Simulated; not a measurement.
## C2H8OSi2: single-point calculation

The run: single-point calculation of C2H8OSi2. Method and program: RKS wB97/6-31G.

Some settings of this run were made unusual or wrong on purpose. The geometry comes from this level: PBE0-D4/def2-TZVP. Figures and captions count atoms from 1; the log counts them from 0 in places.

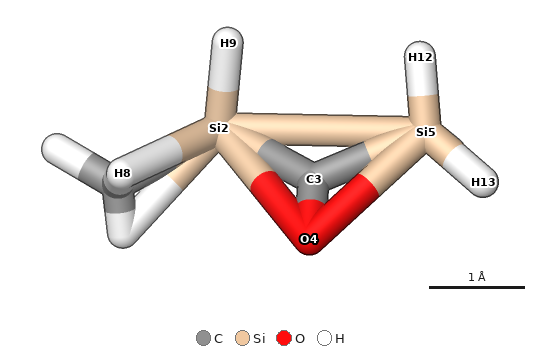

**Figure 1.** The structure as given in the input (stick view, seen at an oblique angle; atoms are numbered from 1 in the order of the input).

### Outcome

- outcome: converged
- total energy: −19873.4117 eV
- SCF solution under orbital rotations: stable
- largest force (length of the vector): 164.890 eV/Å
- dipole moment: 1.21 D
- hardware: 4 threads of Arm Neoverse V2, 23 GiB of memory available, shared host
- wall time: 2.7 s (CPU time 9.9 s)
- peak memory: 0.2 GiB

### What went wrong

The input was spoiled on purpose: squeeze. The program still converged, but the numbers can't be taken as results for the intended system.

### Input file
```yaml
crystal:
  periodic: [false, false, false]
  atoms:
    - {symbol: C, position_ang: [-0.775879, -0.983052, 1.081400]}
    - {symbol: Si, position_ang: [-0.011227, -0.034688, 0.749029]}
    - {symbol: C, position_ang: [-0.020439, 0.077503, -0.575995]}
    - {symbol: O, position_ang: [-0.464667, -0.353839, -1.106283]}
    - {symbol: Si, position_ang: [0.774126, 0.864931, -1.204716]}
    - {symbol: H, position_ang: [-0.676762, -1.230412, 1.797132]}
    - {symbol: H, position_ang: [-1.266976, -0.841053, 0.927788]}
    - {symbol: H, position_ang: [-0.454381, -1.466535, 0.677671]}
    - {symbol: H, position_ang: [0.946689, -0.240936, 0.821360]}
    - {symbol: H, position_ang: [-0.305500, 0.859811, 0.903714]}
    - {symbol: H, position_ang: [0.375808, 1.769665, -0.868754]}
    - {symbol: H, position_ang: [1.500733, 0.798028, -0.877128]}
    - {symbol: H, position_ang: [0.566526, 0.986300, -2.037218]}
basis:
  gaussian: {orbitals: 6-31G}
hamiltonian: {xc: {name: wB97}}
output: {forces: true}
```

Run as:
```bash
dft run in.yaml --threads 4 --pin off --events-out ev --progress --plain --max-ram 10444MiB
```

### Log
```
Functional definition: wB97
  name "wB97"
  cite "Chai & Head-Gordon, J. Chem. Phys. 128, 084106 (2008) doi:10.1063/1.2834918"
  cite "Becke, J. Chem. Phys. 107, 8554 (1997) doi:10.1063/1.475007"
  parameter omega = 0.4/bohr
  parameter cx1 = 1.13116
  parameter cx2 = -2.74915
  parameter cx3 = 12.0900
  parameter cx4 = -5.71642
  parameter css1 = -2.55352
  parameter css2 = 11.8926
  parameter css3 = -26.9452
  parameter css4 = 17.0927
  parameter cos1 = 3.99051
  parameter cos2 = -17.0066
  parameter cos3 = 1.07292
  parameter cos4 = 8.88211
  # The coefficients of nought are those of the uniform gas.
  exchange = spin_sum(e_x_unif_sr(omega)*poly(b97_u_x, 1, cx1, cx2, cx3, cx4)) + exact_x_lr(omega)
  correlation = spin_sum(e_c_pw_same_spin*poly(b97_u_same, 1, css1, css2, css3, css4))
      + integral(e_c_pw_opposite_spin*poly(b97_u_opposite, 1, cos1, cos2, cos3, cos4))
871 factors; integrals over basis functions are off by at most 1.5e-4 eV
416 factors; integrals over basis functions are off by at most 4.8e-6 eV
mean field evaluation 1: about -19862.4318 eV, gradient 7.2e1 eV
mean field evaluation 2: about -19867.3219 eV, gradient 5.6e1 eV
mean field evaluation 4: about -19873.4284 eV, gradient 2.1e0 eV
mean field evaluation 8: about -19873.4112 eV, gradient 1.6e-1 eV
mean field evaluation 16: about -19873.4117 eV, gradient 4.8e-4 eV
mean field -19873.41169279 eV, -730.3344090277 hartree, gradient 6.3e-5 eV, S^2 0.000000; 0 other end points of the search recorded, 0 dependent functions left out
the calculation of the forces begins
reference -19873.41168230 eV, -730.3344086421 hartree; 28, 28 occupied and 41, 41 virtual orbitals, 871 factors
Total energy: -19873.41168230 eV, -730.3344086421 hartree
Atom 0 at    -0.775879    -0.983052     1.081400 Å, force    71.213899   -31.639315    47.859248 eV/Å
Atom 1 at    -0.011227    -0.034688     0.749029 Å, force    11.557733     9.562328    20.994070 eV/Å
Atom 2 at    -0.020439     0.077503    -0.575995 Å, force    55.696375    54.698420    80.864391 eV/Å
Atom 3 at    -0.464667    -0.353839    -1.106283 Å, force   -92.871448   -89.312644  -102.892615 eV/Å
Atom 4 at     0.774126     0.864931    -1.204716 Å, force    -9.695295    15.612377    -8.709678 eV/Å
Atom 5 at    -0.676762    -1.230412     1.797132 Å, force     1.600960   -10.252044    27.823951 eV/Å
Atom 6 at    -1.266976    -0.841053     0.927788 Å, force  -122.769938    32.115098   -36.370211 eV/Å
Atom 7 at    -0.454381    -1.466535     0.677671 Å, force    17.079831   -32.167152   -24.414974 eV/Å
Atom 8 at     0.946689    -0.240936     0.821360 Å, force    31.353042    -6.040846     3.905783 eV/Å
Atom 9 at    -0.305500     0.859811     0.903714 Å, force   -10.400309    34.249580     7.642859 eV/Å
Atom 10 at     0.375808     1.769665    -0.868754 Å, force    -8.199937    22.074110     7.843009 eV/Å
Atom 11 at     1.500733     0.798028    -0.877128 Å, force    67.140685    -5.204043    28.038995 eV/Å
Atom 12 at     0.566526     0.986300    -2.037218 Å, force   -11.705599     6.304131   -52.584827 eV/Å
Dipole moment:     0.026587    -0.219055     0.120397 e Å
```
